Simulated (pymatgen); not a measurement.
# Replacing Zn by Cd in ZnPbO₃: what the powder lines tell

ZnPbO₃ in the trigonal space group R3c, a = 5.517 Å and c = 14.621 Å (computed by DFT). Kinematic patterns for X-rays of 1 Å, with 10 %, 40 % and 50 % of the Zn atoms replaced at random by Cd. Each pattern is scaled to its strongest line.

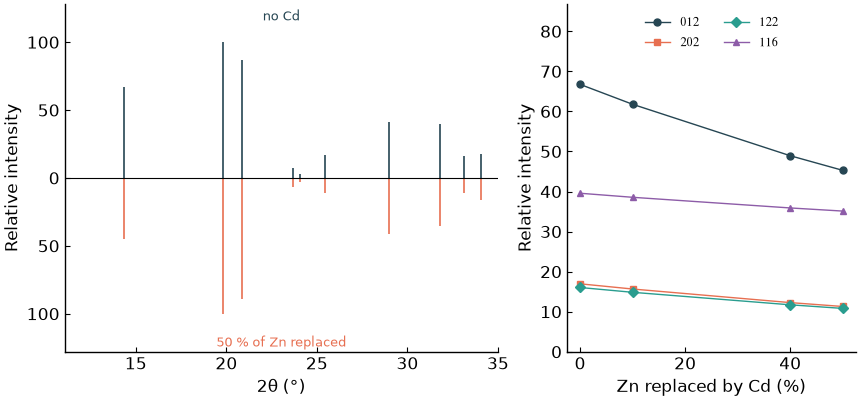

(012) at 14.36° changes most, from 67 % of the strongest line to 45 %. Cd has 48 electrons, Zn 30, so the site scatters X-rays more strongly, and lines in which it adds to or cancels the other atoms grow or fade. The cell was kept fixed, so the lines stay where they are; in a real solid solution the lattice constants would change too and shift them. The run says nothing on whether this crystal structure is the stable one.

Run times and hardware (pymatgen, X-ray powder pattern, ZnPbO3): 4 runs, 1.5 s each, on 1 thread of Arm Neoverse V1, shared host.
